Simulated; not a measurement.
Run report: BaMn2Sb2, geometry relaxation (part 1 of 3)

System: BaMn2Sb2 (5 atoms in the cell).
Method: DFT, PBE, plane waves, PAW, spin-polarised.

The structure derives from a Materials Project entry. Figures and captions count atoms from 1; the log counts them from 0 in places.

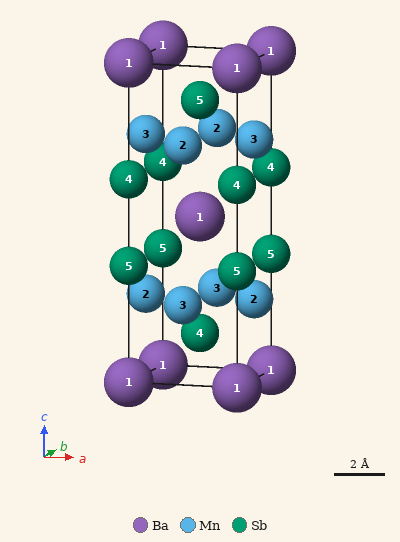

**Figure 1.** The input geometry (spheres-only view of the cell 2 times as large as that of the calculation, set on its symmetry axes, seen slightly off an axis; atoms are numbered from 1 in the order of the input).

### Input file
```yaml
crystal:
  lattice:
    - [-2.2710793635, 2.2710793635, 6.474015368]
    - [2.2710793635, -2.2710793635, 6.474015368]
    - [2.2710793635, 2.2710793635, -6.474015368]
  atoms:
    - { symbol: Ba, position: [0.0, 0.0, 0.0] }
    - { symbol: Mn, position: [0.75, 0.25, 0.5], spin: 4.07 }
    - { symbol: Mn, position: [0.25, 0.75, 0.5], spin: -4.07 }
    - { symbol: Sb, position: [0.6353702634, 0.6353702634, 0.0] }
    - { symbol: Sb, position: [0.3646297366, 0.3646297366, 0.0] }
basis:
  ecutwfc: 300
  ecutrho_ratio: 4
kpoints:
  mp_grid: { grid: [6, 6, 6] }
hamiltonian:
  xc: pbe
scf:
  occupations: { method: gaussian, width: 0.05 }
  lower_state_search: "off"
output:
  forces: true
  stress: true
  eigenvalues: true
  populations: true
magnetization:
  spin_polarized: true
relax:
  f_tol: 0.01
  max_steps: 40
  cell: { stress_tol: 0.1, fix: [volume] }
checkpoint:
  read: start.run
  write: ck
  compress: false
  write_wavefunctions: false
  write_every: 100000
```

Machine: 1 thread of Intel Xeon (Sapphire Rapids), 64 GiB of memory available, shared host.

Launch command:
```bash
dft run input.yaml --threads 1 --pin off --max-ram 2560MiB --backend cpu --events-out ev --progress --plain --runs-dir out
```

### Log
```
Warning: basis.ecutwfc = 300 eV is below the records' recommended 420 eV, and the density's cutoff is lower with it unless basis.ecutrho_ratio is high enough to keep the records' density cutoff: compare with a run at a higher cutoff
Warning: basis.ecutrho_ratio = 4 (ecutrho = 1200 eV) is below the records' recommended 1680 eV
Warning: checkpoint.read: spin seed differs: saved 57592dba917e…, current af9e3e57064c…; the loaded state replaces the seed-built initial guess (but the starting_ns of a DFT+U solve that opens without the state's occupation matrices), so the run may converge into the producing seed's basin, or, where the symmetry group that follows from this deck's starting moments and starting_ns does not hold the saved magnetisation, lose that magnetisation at its first build. Where atoms have moved since the state was saved, this difference can also decide whether moments are moved with them. A self-consistent run of this deck without the state starts from its starting moments and, under a DFT+U term, its starting_ns
basis.fft_grid_basis auto: the FFT boxes are laid along the combinations [[1, 0, 1], [0, 1, 1], [0, 0, 1]] of the cell's own vectors, 4.542, 4.542 and 7.227 Å long. The dense box has 27×27×45 points. Along the cell's own vectors, as sized, it would have 45×45×45, 2.78 times as many. Of the 8 symmetry operations that the crystal satisfies within crystal.symmetry.tolerance (time reversal apart; of a slab, those that keep its plane) the dense box along the cell's own vectors carries 8, and the one as laid loses 6 of those. basis.fft_grid_basis: typed keeps the cell's own vectors: state it where this run's energies or levels are differenced outside the engine with another run's, or held beside a run that keeps those vectors.
Engine: dft, x86_64-unknown-linux-gnu
Pseudopotentials: kind: paw
Pseudopotential: Ba, paw, valence charge 10, recommended cutoff 420 eV (normal), Ba.paw
Pseudopotential: Mn, paw, valence charge 15, recommended cutoff 420 eV (normal), Mn.paw
Pseudopotential: Sb, paw, valence charge 15, recommended cutoff 420 eV (normal), Sb.paw
Functional definition: PBE
  parameter kappa = 0.804
  parameter beta = 0.06672455060314922
  exchange = pbe_x(kappa = kappa, mu = beta*pi^2/3)
  correlation = pbe_c(beta = beta)
Crystal: 5 atoms, lattice volume = 133.567 Å³
Basis set: ecut = 300 eV, 1599 PW (Γ), FFT grids on a1+a3, a2+a3, a3, exchange–correlation on 54×54×90 points (8 copies of the dense FFT grid, shifted against one another)
Bands: 47, of which v1, the nominal top of the filled ones, is band 35 counted from 1 (34 counted from 0)
Symmetry: 8 space group operations
Space group: I-4m2 (ITA 119), of the structure as read, at distance tolerance 5.1e-5 Å
Magnetic group: BNS 139.538 (UNI 1198), of the structure as read, at distance tolerance 5.1e-5 Å
k-points: 30 of 216 (time reversal used)
Non-local potential: Ba, projectors of the file, l = 0: 3, l = 1: 2, l = 2: 2, l = 3: 2
Non-local potential: Mn, projectors of the file, l = 0: 3, l = 1: 2, l = 2: 3, l = 3: 1
Non-local potential: Sb, projectors of the file, l = 0: 2, l = 1: 2, l = 2: 2, l = 3: 2
PAW form: soft (Blöchl's): semilocal exchange-correlation on the pseudo side does not see the compensation charge
PAW one-centre angular grid: Ba, 194 points (default); XC on 64 Gauss nodes
PAW one-centre angular grid: Mn, 590 points (default); XC on 64 Gauss nodes
PAW one-centre angular grid: Sb, 590 points (default); XC on 64 Gauss nodes
Initial density: read from a saved state, or passed on in memory by an earlier SCF of this step, an earlier step, the calling program or the single point that the run made first
Stability of the state it starts from, as read at its close in the collinear treatment: not read negative (Ritz values of 1 − χ₀K, real part plus size of imaginary part, from 0.75 to 0.81, by its mixing steps under the symmetry group of the SCF that read it); its run was given moments
Starting moments: Σ|m| = 8.14 μB on 2 of 5 sites; this step starts from the density that it was given
Initial wavefunctions: pseudopotential atomic-orbital guess
Functional: x = pbe(κ = 0.804, μ = 0.2195149727645171), c = pbe(β = 0.06672455060314922)
iter 1 solved again at ethr=1.06e-5 eV; its pass at ethr=3.10e-3 eV (dr2=7.40e-3 eV) is discarded
SCF iter   1: F=—  HF=-26717.698064 eV  |F-HF|=—  |Δ(HF+E_count)|=         —  Δρ=4.34e-6 (↑4.34e-6 ↓4.34e-6)  dr2=2.15e-7  dr2_m=3.71e-10  M=0.000 μB ∫|m|=8.280 μB  β_m=0.30  ethr=1.06e-5  ⟨swp⟩=2.8  Hψ=17434  notcnv=0
eigensolver tolerance schedule: the retry pair's looser diagonalisation over-reported the residual by 34460.80 of it (diagonalisation noise at an unbounded share of the residual, at the tolerance the schedule requests for it); recorded, not acted on — ethr = c·dr2/N_el stays at c = 1.0e-1
preconditioner: auto → Kerker (q_TF=auto, 2.450 Å⁻¹)  [metal: Δε(μ)=0.055 eV  Ē_g=8.082 eV  σ=0.050 eV  W_gap=0.49  n_scr=32 (ndim 8)  ℏωp=18.2 eV  f_vac=0.000  D(μ)=0.66/eV (n_scr^D=0)]
spin=Collinear: Kerker preconditioning applied to the charge; magnetization (m = ρ↑ − ρ↓) channel mixes plain (no charge-response kernel on spin).
SCF iter   2: F=—  HF=-26717.698068 eV  |F-HF|=—  |Δ(HF+E_count)|=   3.28e-6  Δρ=1.10e-6 (↑1.10e-6 ↓1.08e-6)  dr2=9.54e-9  dr2_m=8.71e-11  M=0.000 μB ∫|m|=8.280 μB  β_m=0.28  ethr=1.43e-10  ⟨swp⟩=5.6  Hψ=16076  notcnv=0
SCF iter   3: F=-26717.698068 eV  HF=-26717.698068 eV  |F-HF|=2.54e-9  |Δ(HF+E_count)|=   1.13e-9  Δρ=8.08e-7 (↑7.86e-7 ↓8.08e-7)  dr2=4.81e-9  dr2_m=9.86e-11  M=0.000 μB ∫|m|=8.281 μB  ethr=1.36e-11  ⟨swp⟩=1.7  Hψ=6536  notcnv=0
SCF 1 converged in 3 iterations: F = -26717.698068 eV  dr2 = 4.81e-9
  greatest PAW one-centre occupation: 1.003 electrons in one spin orbital (limit 2), on the Mn atom at site 2 (counted from 0), in its partial waves of l = 1
relax step   1: F+E_penalty+E_count = -26717.69806768 eV  Δ(F+E_penalty+E_count) = +0.000e0 eV  max|allowed force component| = 9.388e-2 eV/Å  Δτ_max = 0.0000 Å  P = +0.060 GPa  Ω = 133.567 Å³  fix = [volume]  reactions: volume +0.060 GPa  (3 SCF iters, dr2 threshold 1.00e-7 eV, accepted)
Basis set: ecut = 300 eV, 1575 PW (Γ), FFT grids on a1+a3, a2+a3, a3, exchange–correlation on 54×54×90 points (8 copies of the dense FFT grid, shifted against one another)
Initial density: handed on by an earlier stage of this run
Initial wavefunctions: those handed on with the density
iter 1 solved again at ethr=4.76e-5 eV; its pass at ethr=3.10e-3 eV (dr2=3.33e-2 eV) is discarded
SCF iter   1: F=—  HF=-26717.710046 eV  |F-HF|=—  |Δ(HF+E_count)|=         —  Δρ=2.23e-3 (↑2.23e-3 ↓2.23e-3)  dr2=3.38e-2  dr2_m=1.64e-3  M=0.000 μB ∫|m|=8.255 μB  β_m=0.30  ethr=4.76e-5  ⟨swp⟩=3.0  Hψ=15940  notcnv=0
preconditioner: auto → Resta (q_TF=auto, 2.450 Å⁻¹)  ε∞=6.0  [insulator: Δε(μ)=0.069 eV  Ē_g=8.115 eV  σ=0.050 eV  W_gap=0.66  n_scr=32 (ndim 8)  ℏωp=18.2 eV  f_vac=0.000  D(μ)=0.37/eV (n_scr^D=0)  ε∞_Penn≈6.0]
spin=Collinear: Resta preconditioning applied to the charge; magnetization (m = ρ↑ − ρ↓) channel mixes plain (no charge-response kernel on spin).
SCF iter   2: F=—  HF=-26717.707238 eV  |F-HF|=—  |Δ(HF+E_count)|=   2.81e-3  Δρ=1.44e-3 (↑1.44e-3 ↓1.44e-3)  dr2=7.50e-3  dr2_m=1.30e-3  M=0.000 μB ∫|m|=8.223 μB  β_m=0.35  ethr=4.76e-5  ⟨swp⟩=2.0  Hψ=3562  notcnv=0
SCF iter   3: F=—  HF=-26717.706909 eV  |F-HF|=—  |Δ(HF+E_count)|=   3.29e-4  Δρ=1.02e-3 (↑1.02e-3 ↓1.02e-3)  dr2=3.44e-3  dr2_m=7.55e-4  M=0.000 μB ∫|m|=8.220 μB  β_m=0.40  ethr=1.07e-5  ⟨swp⟩=1.1  Hψ=2824  notcnv=0
SCF iter   4: F=—  HF=-26717.706937 eV  |F-HF|=—  |Δ(HF+E_count)|=   2.81e-5  Δρ=5.16e-4 (↑5.16e-4 ↓5.16e-4)  dr2=6.49e-4  dr2_m=2.28e-4  M=0.000 μB ∫|m|=8.207 μB  β_m=0.74  ethr=4.92e-6  ⟨swp⟩=2.0  Hψ=3448  notcnv=0
SCF iter   5: F=—  HF=-26717.707013 eV  |F-HF|=—  |Δ(HF+E_count)|=   7.61e-5  Δρ=6.03e-5 (↑6.03e-5 ↓6.02e-5)  dr2=1.43e-5  dr2_m=7.42e-7  M=-0.000 μB ∫|m|=8.198 μB  β_m=0.76  ethr=9.26e-7  ⟨swp⟩=2.0  Hψ=3736  notcnv=0
SCF iter   6: F=—  HF=-26717.707014 eV  |F-HF|=—  |Δ(HF+E_count)|=   4.64e-7  Δρ=2.69e-5 (↑2.69e-5 ↓2.67e-5)  dr2=3.58e-6  dr2_m=8.05e-8  M=0.000 μB ∫|m|=8.198 μB  β_m=0.88  ethr=2.05e-8  ⟨swp⟩=2.2  Hψ=4843  notcnv=0
SCF iter   7: F=-26717.707014 eV  HF=-26717.707014 eV  |F-HF|=2.09e-7  |Δ(HF+E_count)|=   5.49e-7  Δρ=9.34e-6 (↑9.34e-6 ↓7.65e-6)  dr2=4.03e-7  dr2_m=9.83e-9  M=-0.000 μB ∫|m|=8.198 μB  ethr=7.14e-10  ⟨swp⟩=5.5  Hψ=13122  notcnv=0
SCF 2 converged in 7 iterations: F = -26717.707014 eV  dr2 = 4.03e-7
relax step   2: F+E_penalty+E_count = -26717.70701411 eV  Δ(F+E_penalty+E_count) = -8.946e-3 eV  max|allowed force component| = 1.696e-1 eV/Å  Δτ_max = 0.0321 Å  P = +0.298 GPa  Ω = 133.567 Å³  energy of the carried Pulay correction = +4.962e-15 eV  fix = [volume]  reactions: volume +0.298 GPa  (7 SCF iters, dr2 threshold 5.00e-7 eV, accepted)
[... from here on the SCF iterations and repeated set-up lines of each step are left out, up to the last step ...]
SCF 3 converged in 7 iterations: F = -26717.718124 eV  dr2 = 2.17e-7
relax step   3: F+E_penalty+E_count = -26717.71812384 eV  Δ(F+E_penalty+E_count) = -1.111e-2 eV  max|allowed force component| = 9.232e-3 eV/Å  Δτ_max = 0.0201 Å  P = +0.211 GPa  Ω = 133.567 Å³  fix = [volume]  reactions: volume +0.211 GPa  (7 SCF iters, dr2 threshold 5.00e-7 eV, accepted)
SCF 4 converged in 9 iterations: F = -26717.727747 eV  dr2 = 1.91e-10
relax step   4: F+E_penalty+E_count = -26717.72774746 eV  Δ(F+E_penalty+E_count) = -9.624e-3 eV  max|allowed force component| = 9.574e-3 eV/Å  Δτ_max = 0.0000 Å  P = +0.363 GPa  Ω = 133.567 Å³  fix = [volume]  reactions: volume +0.363 GPa  stress off target by 1.20e0 GPa on what of the cell is left free  SCF on the basis re-selected at this cell (its energy is not comparable with the rows above)  (9 SCF iters)
SCF 5 converged in 6 iterations: F = -26717.739093 eV  dr2 = 2.15e-7
relax step   5: F+E_penalty+E_count = -26717.73909255 eV  Δ(F+E_penalty+E_count) = -1.135e-2 eV  max|allowed force component| = 1.650e-2 eV/Å  Δτ_max = 0.0002 Å  P = +0.413 GPa  Ω = 133.567 Å³  energy of the carried Pulay correction = +3.511e-4 eV  fix = [volume]  reactions: volume +0.413 GPa  (6 SCF iters, dr2 threshold 5.00e-7 eV, accepted)
SCF 6 converged in 7 iterations: F = -26717.739333 eV  dr2 = 1.27e-8
relax step   6: F+E_penalty+E_count = -26717.73933272 eV  Δ(F+E_penalty+E_count) = -2.402e-4 eV  max|allowed force component| = 2.968e-4 eV/Å  Δτ_max = 0.0022 Å  P = +0.391 GPa  Ω = 133.567 Å³  energy of the carried Pulay correction = +3.992e-4 eV  fix = [volume]  reactions: volume +0.391 GPa  (7 SCF iters, dr2 threshold 5.18e-8 eV, accepted)
SCF 7 converged in 9 iterations: F = -26717.751808 eV  dr2 = 8.48e-11
relax step   7: F+E_penalty+E_count = -26717.75180774 eV  Δ(F+E_penalty+E_count) = -1.248e-2 eV  max|allowed force component| = 6.060e-4 eV/Å  Δτ_max = 0.0000 Å  P = +0.486 GPa  Ω = 133.567 Å³  fix = [volume]  reactions: volume +0.486 GPa  stress off target by 9.31e-1 GPa on what of the cell is left free  SCF on the basis re-selected at this cell (its energy is not comparable with the rows above)  (9 SCF iters)
SCF 8 converged in 6 iterations: F = -26717.759399 eV  dr2 = 1.49e-7
relax step   8: F+E_penalty+E_count = -26717.75939891 eV  Δ(F+E_penalty+E_count) = -7.591e-3 eV  max|allowed force component| = 1.917e-3 eV/Å  Δτ_max = 0.0000 Å  P = +0.529 GPa  Ω = 133.567 Å³  energy of the carried Pulay correction = +8.132e-4 eV  fix = [volume]  reactions: volume +0.529 GPa  (6 SCF iters, dr2 threshold 5.00e-7 eV, accepted)
SCF 9 converged in 9 iterations: F = -26717.761911 eV  dr2 = 7.43e-11
relax step   9: F+E_penalty+E_count = -26717.76191092 eV  Δ(F+E_penalty+E_count) = -2.512e-3 eV  max|allowed force component| = 2.503e-3 eV/Å  Δτ_max = 0.0000 Å  P = +0.575 GPa  Ω = 133.567 Å³  fix = [volume]  reactions: volume +0.575 GPa  stress off target by 7.22e-1 GPa on what of the cell is left free  SCF on the basis re-selected at this cell (its energy is not comparable with the rows above)  (9 SCF iters)
SCF 10 converged in 5 iterations: F = -26717.766378 eV  dr2 = 3.84e-7
relax step  10: F+E_penalty+E_count = -26717.76637816 eV  Δ(F+E_penalty+E_count) = -4.467e-3 eV  max|allowed force component| = 2.341e-3 eV/Å  Δτ_max = 0.0001 Å  P = +0.608 GPa  Ω = 133.567 Å³  energy of the carried Pulay correction = +4.260e-4 eV  fix = [volume]  reactions: volume +0.608 GPa  (5 SCF iters, dr2 threshold 5.00e-7 eV, accepted)
SCF 11 converged in 9 iterations: F = -26717.769969 eV  dr2 = 9.06e-12
relax step  11: F+E_penalty+E_count = -26717.76996918 eV  Δ(F+E_penalty+E_count) = -3.591e-3 eV  max|allowed force component| = 2.822e-3 eV/Å  Δτ_max = 0.0000 Å  P = +0.638 GPa  Ω = 133.567 Å³  fix = [volume]  reactions: volume +0.638 GPa  stress off target by 5.40e-1 GPa on what of the cell is left free  SCF on the basis re-selected at this cell (its energy is not comparable with the rows above)  (9 SCF iters)
SCF 12 converged in 5 iterations: F = -26717.772604 eV  dr2 = 4.49e-7
relax step  12: F+E_penalty+E_count = -26717.77260357 eV  Δ(F+E_penalty+E_count) = -2.634e-3 eV  max|allowed force component| = 1.339e-3 eV/Å  Δτ_max = 0.0003 Å  P = +0.661 GPa  Ω = 133.567 Å³  energy of the carried Pulay correction = +3.843e-4 eV  fix = [volume]  reactions: volume +0.661 GPa  (5 SCF iters, dr2 threshold 5.00e-7 eV, accepted)
SCF 13 converged in 8 iterations: F = -26717.772618 eV  dr2 = 9.35e-11
```

Time and hardware: the run behind this (5 atoms in its input) needed 6.5 min of wall time on one thread of Intel Xeon Platinum 8488C (Sapphire Rapids). The machine was shared, and the program was a development build.
